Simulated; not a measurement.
# One crystal, many levels of theory: Sr2Ta2O7 (Cmcm), part 2 of 2

Aim: the gap of Sr2Ta2O7 (Cmcm) at several levels of theory on one structure, with the time that each takes.

Density functionals, hybrids and G0W0, plane waves, PAW. Known limits of the many-body steps: finite bands, screening cutoff and k mesh; no spin-orbit coupling in G0W0; screening cutoff under 40 eV in some runs; crude mesh.

So far. Step 5 (PBE0 on the 4×4×4 mesh): Over mesh and listed points the gap is 5.184 eV, direct, at k = Γ. PBE0 against HSE06: 5.184 − 4.426 = +0.758 eV, with the same mesh, files and cutoff, and both edges at the same k points. Step 6 (G0W0@LDA, 4×4×2 mesh, 924 empty bands, screening to 120 …): Over all 14 irreducible mesh points the G0W0 gap is 4.584 eV, direct, at k = Γ. The LDA gap of this run on the mesh is 2.893 eV.

In doubt: masses and optical values from hybrid runs of this build are listed as unsure (steps 7, 8), which bears on the screening that GW takes from such a start.

### Step 7. G0W0@HSE06, 4×4×2 mesh, 429 empty bands, screening to 72 eV

This step: G0W0 on HSE06, plane waves, PAW.

input.yaml

```yaml
crystal:
  lattice:
    - [1.98040119, -13.6865885, 0.0]
    - [1.98040119, 13.6865885, 0.0]
    - [0.0, 0.0, 5.7114251]
  atoms:
    - { symbol: Sr, position: [0.28630084, 0.71369916, 0.75] }
    - { symbol: Sr, position: [0.71369916, 0.28630084, 0.25] }
    - { symbol: Sr, position: [0.44684556, 0.55315444, 0.25] }
    - { symbol: Sr, position: [0.55315444, 0.44684556, 0.75] }
    - { symbol: Ta, position: [0.84052799, 0.15947201, 0.25] }
    - { symbol: Ta, position: [0.15947201, 0.84052799, 0.75] }
    - { symbol: Ta, position: [0.94508996, 0.05491004, 0.75] }
    - { symbol: Ta, position: [0.05491004, 0.94508996, 0.25] }
    - { symbol: O, position: [0.0, 0.0, 0.0] }
    - { symbol: O, position: [0.0, 0.0, 0.5] }
    - { symbol: O, position: [0.54672489, 0.45327511, 0.25] }
    - { symbol: O, position: [0.45327511, 0.54672489, 0.75] }
    - { symbol: O, position: [0.90089705, 0.09910295, 0.0081092] }
    - { symbol: O, position: [0.09910295, 0.90089705, 0.9918908] }
    - { symbol: O, position: [0.09910295, 0.90089705, 0.5081092] }
    - { symbol: O, position: [0.90089705, 0.09910295, 0.4918908] }
    - { symbol: O, position: [0.79384552, 0.20615448, 0.48829209] }
    - { symbol: O, position: [0.20615448, 0.79384552, 0.51170791] }
    - { symbol: O, position: [0.20615448, 0.79384552, 0.98829209] }
    - { symbol: O, position: [0.79384552, 0.20615448, 0.01170791] }
    - { symbol: O, position: [0.35098329, 0.64901671, 0.25] }
    - { symbol: O, position: [0.64901671, 0.35098329, 0.75] }
kpoints:
  mp_grid: { grid: [4, 4, 2] }
hamiltonian:
  xc: hse06
scf:
  occupations: { method: fixed }
gw:
  n_empty_bands: 429
  ecut_chi: 72
  qp_bands: [v4, c4]
  qp_kpoints: band_edges
  screening: { model: contour_deformation }
```

Started as:

```
$ dft run input.yaml --threads 24 --pin off --max-ram 82944MiB --backend cuda --events-out ev --progress --plain --runs-dir out --devices 1 --max-vram 78GiB
```

Numbers of over 12 decimals in the logs are rounded to 6 here.

The program printed:

```text
GPUs: using 1 of 1 available (devices: 1).
[...]
Crystal: 22 atoms, lattice volume = 309.616 Å³
Basis set: ecut = 420 eV, 6073 PW (Γ)
Bands: 110, of which v1, the nominal top of the filled ones, is band 88 counted from 1 (87 counted from 0)
Symmetry: 8 space group operations
[...]
k-points: 14 of 32
[...]
6    89     12.4224   -13.1270    -3.9289   -18.0428  0.8320    13.4168    13.4093  root
     6    90     13.4204   -13.1508    -4.0721   -18.2554  0.8274    14.4620    14.4528  root
     6    91     13.9054   -14.4624    -4.2499   -19.7982  0.8123    15.0035    14.9913  root
[...]
13    89     12.0568   -13.4063    -3.8416   -18.2272  0.8320    13.0433    13.0362  root
    13    90     12.0568   -13.4063    -3.8416   -18.2272  0.8320    13.0433    13.0362  root
    13    91     12.6951   -13.4152    -3.9522   -18.3824  0.8291    13.7184    13.7101  root
    13    92     12.6951   -13.4152    -3.9522   -18.3824  0.8291    13.7184    13.7101  root
```

The job ended after 82 s (1 × NVIDIA GB200 (shared by 2 runs) with 24 threads of Arm Neoverse V2, shared host; peak memory 4.4 GiB).

This step gave:

| Item | Value |
| --- | --- |
| bands summed | 517 |
| RPA ε∞ on this mesh (eigenvalues) | 3.313, 3.503, 3.623 |
| plane waves in the screening matrix | 427 |
| G0W0 gap over the corrected points | 5.078 eV |
| k of the valence top | 0, 0, 0 |
| k of the conduction bottom | 0, 0, 0 |
| starting gap on the mesh | 4.426 eV |
| Z at the valence top | 0.7894 |
| Z at the conduction bottom | 0.8364 |
| least direct G0W0 gap over the corrected points | 5.078 eV |

Over 13 of 14 irreducible mesh points the G0W0 gap is 5.078 eV, direct, at k = Γ. The HSE06 gap of this run on the mesh is 4.426 eV. The two states that bound the G0W0 gap lie that far apart at the start, so the correction of the gap is 5.078 − 4.426 = +0.652 eV. G0W0@HSE06 against G0W0@LDA with 517 bands (a further run, in the table below): 5.078 − 4.592 = +0.486 eV, with the same mesh, files and cutoffs, and both edges at the same k points.

### Step 8. G0W0@PBE0, 4×4×2 mesh, 429 empty bands, screening to 72 eV

This step: G0W0 on PBE0, plane waves, PAW.

input.yaml: that of step 7 with these lines changed.

```diff
@@ -31,3 +31,3 @@
 hamiltonian:
-  xc: hse06
+  xc: pbe0
 scf:
```

The program printed:

```text
GPUs: using 1 of 1 available (devices: 1).
[...]
Crystal: 22 atoms, lattice volume = 309.616 Å³
Basis set: ecut = 420 eV, 6073 PW (Γ)
Bands: 110, of which v1, the nominal top of the filled ones, is band 88 counted from 1 (87 counted from 0)
Symmetry: 8 space group operations
[...]
k-points: 14 of 32
[...]
6    89     12.7926   -13.0976    -3.8156   -17.6282  0.8417    13.5108    13.5075  root
     6    90     13.8014   -13.1177    -3.9446   -17.8245  0.8377    14.5678    14.5636  root
     6    91     14.2943   -14.4371    -4.1075   -19.3658  0.8239    15.1213    15.1155  root
[...]
13    89     12.4222   -13.3670    -3.7368   -17.8119  0.8418    13.1334    13.1303  root
    13    90     12.4222   -13.3670    -3.7368   -17.8119  0.8418    13.1334    13.1303  root
    13    91     13.0701   -13.3838    -3.8357   -17.9637  0.8391    13.8180    13.8143  root
    13    92     13.0701   -13.3838    -3.8357   -17.9637  0.8391    13.8180    13.8143  root
```

Run time: 78 s. Hardware: 1 × NVIDIA GB200 (shared by 2 runs) with 24 threads; peak memory 4.4 GiB.

Numbers from this step:

| Quantity | Value |
| --- | --- |
| bands summed | 517 |
| RPA ε∞ on this mesh (eigenvalues) | 3.160, 3.321, 3.420 |
| plane waves in the screening matrix | 427 |
| G0W0 gap over the corrected points | 5.296 eV |
| k of the valence top | 0, 0, 0 |
| k of the conduction bottom | 0, 0, 0 |
| starting gap on the mesh | 5.186 eV |
| Z at the valence top | 0.8010 |
| Z at the conduction bottom | 0.8458 |
| least direct G0W0 gap over the corrected points | 5.296 eV |

Over 13 of 14 irreducible mesh points the G0W0 gap is 5.296 eV, direct, at k = Γ. The PBE0 gap of this run on the mesh is 5.186 eV. The two states that bound the G0W0 gap lie that far apart at the start, so the correction of the gap is 5.296 − 5.186 = +0.110 eV. G0W0@PBE0 against G0W0@HSE06 with 517 bands: 5.296 − 5.078 = +0.218 eV, with the same mesh, files and cutoffs, and both edges at the same k points. The program's warnings for this run: coarse exchange mesh.

### Step 9. All levels together

Each gap is the least one over the points named; times are wall times on shared hosts, not benchmarks. A G0W0 time includes the run's own self-consistent start. Runs with listed points see these and the mesh alone, so an edge that moves elsewhere is missed. Rows marked * are further runs, not shown as steps, whose inputs differ from the G0W0 step on the same start in the columns given; solver thresholds can differ too.

```
     level   mesh       files, cutoff  bands summed, screening                            points  gap (eV)             valence top  conduction bottom  least direct gap (eV)   time
       LDA  6×6×4  soft_2 PAW, 420 eV                        -                     mesh and path     2.900                       Γ                  Γ                  2.900  3.6 s
   LDA+SOC  6×6×4  soft_2 PAW, 420 eV                        -            mesh and listed points     2.864                       Γ                  Γ                  2.864  5.7 s
     HSE06  4×4×4  soft_2 PAW, 420 eV                        -            mesh and listed points     4.426                       Γ                  Γ                  4.426   33 s
      PBE0  4×4×4  soft_2 PAW, 420 eV                        -            mesh and listed points     5.184                       Γ                  Γ                  5.184   32 s
 G0W0@LDA*  4×4×2  soft_2 PAW, 420 eV               239, 36 eV    all 14 irreducible mesh points     4.928                       Γ                  Γ                  4.928   13 s
 G0W0@LDA*  4×4×2  soft_2 PAW, 420 eV               517, 72 eV    all 14 irreducible mesh points     4.592                       Γ                  Γ                  4.592   29 s
  G0W0@LDA  4×4×2  soft_2 PAW, 420 eV             1012, 120 eV    all 14 irreducible mesh points     4.584                       Γ                  Γ                  4.584   65 s
 G0W0@LDA*  2×2×2  soft_2 PAW, 420 eV               517, 72 eV     all 6 irreducible mesh points     4.570  (0.000, -0.500, 0.000)                  Γ                  4.573  6.3 s
G0W0@HSE06  4×4×2  soft_2 PAW, 420 eV               517, 72 eV  13 of 14 irreducible mesh points     5.078                       Γ                  Γ                  5.078   82 s
 G0W0@PBE0  4×4×2  soft_2 PAW, 420 eV               517, 72 eV  13 of 14 irreducible mesh points     5.296                       Γ                  Γ                  5.296   78 s
```

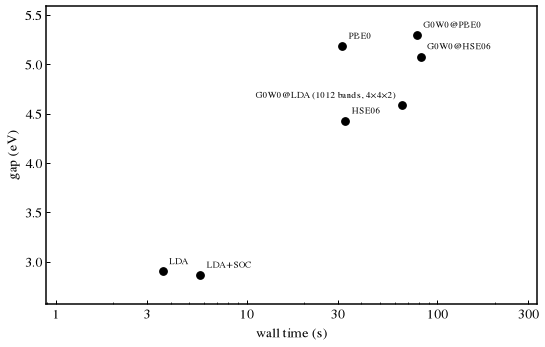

Gap against wall time for the runs shown as steps.

### Step 10. Results

* LDA, over mesh and path: 2.900 eV
* LDA+SOC, over mesh and listed points: 2.864 eV
* HSE06, over mesh and listed points: 4.426 eV
* PBE0, over mesh and listed points: 5.184 eV
* G0W0@LDA (1012 bands, 4×4×2), over all 14 irreducible mesh points: 4.584 eV
* G0W0@HSE06, over 13 of 14 irreducible mesh points: 5.078 eV
* G0W0@PBE0, over 13 of 14 irreducible mesh points: 5.296 eV
* known limits: finite bands, screening cutoff and k mesh; no spin-orbit coupling in G0W0; screening cutoff under 40 eV in some runs; crude mesh

**Reading.** The rows run from 2.864 eV (LDA+SOC) to 5.296 eV (G0W0@PBE0). They differ in mesh, bands and screening cutoff of G0W0 and the points over which the gap was sought as well as in level, so only pairs that share these are like for like. LDA+SOC against LDA: 2.864 − 2.900 = −0.036 eV, with the same mesh, set of files (read in its fully relativistic form for the spin-orbit run) and cutoff, and both edges at the same k points. The spin-orbit run sees mesh and listed points alone, so its gap is an upper bound: the coupling can move an edge off these points, and the change over the zone, its sign included where it is small, is not known. PBE0 against HSE06: 5.184 − 4.426 = +0.758 eV, with the same mesh, files and cutoff, and both edges at the same k points. G0W0@HSE06 against G0W0@LDA with 517 bands: 5.078 − 4.592 = +0.486 eV, with the same mesh, files and cutoffs, and both edges at the same k points. G0W0@PBE0 against G0W0@HSE06 with 517 bands: 5.296 − 5.078 = +0.218 eV, with the same mesh, files and cutoffs, and both edges at the same k points. G0W0@LDA (1012 bands, 4×4×2) moves the gap of its own start on the mesh by 4.584 − 2.893 = +1.691 eV, between the same two levels. Both edges that LDA shows over mesh and path lie at k points where levels were corrected. Levels at other points were not corrected, so a lower G0W0 gap elsewhere in the zone is not ruled out. G0W0@HSE06 moves the gap of its own start on the mesh by 5.078 − 4.426 = +0.652 eV, between the same two levels. Both edges that HSE06 shows over mesh and listed points lie at k points where levels were corrected. Levels at other points were not corrected, so a lower G0W0 gap elsewhere in the zone is not ruled out. G0W0@PBE0 moves the gap of its own start on the mesh by 5.296 − 5.186 = +0.110 eV, between the same two levels. Both edges that PBE0 shows over mesh and listed points lie at k points where levels were corrected. Levels at other points were not corrected, so a lower G0W0 gap elsewhere in the zone is not ruled out. What spin-orbit coupling does to the G0W0 levels was not computed, so no sum with the G0W0 gap is formed. For G0W0@LDA: from 239 bands and 36 eV to 1012 bands and 120 eV the gap moves by 4.584 − 4.928 = −0.344 eV (rung by rung 4.928, 4.592, 4.584 eV); bands and screening cutoff rise together, so their parts are not told apart. A line in one over the bands through the two highest rungs gives 4.584 + (4.584 − 4.592) × 517 / (1012 − 517) = 4.576 eV, and through the pair below 4.592 + (4.592 − 4.928) × 239 / (517 − 239) = 4.303 eV. The two differ by 0.273 eV, not under the 0.030 eV asked, so the law does not hold well over these rungs and the limit is not known. The other G0W0 rows are shown at one basis each (517 bands), so their distance from the limit is not known here. With the 2×2×2 mesh in place of the 4×4×2 mesh and all else as in the G0W0@LDA row with 517 bands, the gap differs by 4.570 − 4.592 = −0.022 eV, and that of the start by 2.889 − 2.893 = −0.004 eV; an edge lies at another k point, so this need not be the shift of one pair of states. For G0W0@PBE0: the program's warnings for this run: coarse exchange mesh. The G0W0 runs are scalar-relativistic. G0W0@LDA runs of this series with other atomic data on the same mesh, not shown as steps, give 4.620 eV (hard PAW, 930 eV, 545 bands, screening to 72 eV; the table's row with the same empty bands and screening cutoff has 4.592 eV); where bands and cutoffs differ too, the part of the files is not isolated. A screening cutoff under 40 eV is crude: G0W0@LDA with 239 bands at 36 eV. The 2×2×2 mesh is crude for this cell: the images of its supercell lie only 8 Å apart.

[Paths, hosts, dates, memory and timing lines, banners, echoed tables and standing remarks are left out of the program output.]

[Logs are printed without paths, hosts, clocks, repeated set-up lines and the standing remarks that a program may print on its own settings, such as how far it seeks lower states.]

[Runs of the session that timed out or met a known fault of the program may be left out.]

[Cells called generated may have been cut or substituted from an entry of the Crystallography Open Database or the Materials Project.]

[Hosts, paths, dates, database ids (printed as entryN), source tags and the programs' standing remarks are cut or masked in the printed files.]

[Where an RPA ε∞ is given, it is that of the G0W0 mesh and is not shown converged in it. Names of k-points follow the symmetry that the program found, which can be lower than the space group named. Band edges on a path are those of the sampled points; other points can move an edge, and change direct to indirect where valleys lie close.]

[Hybrid gaps are those of their k-mesh and are not shown converged in it.]
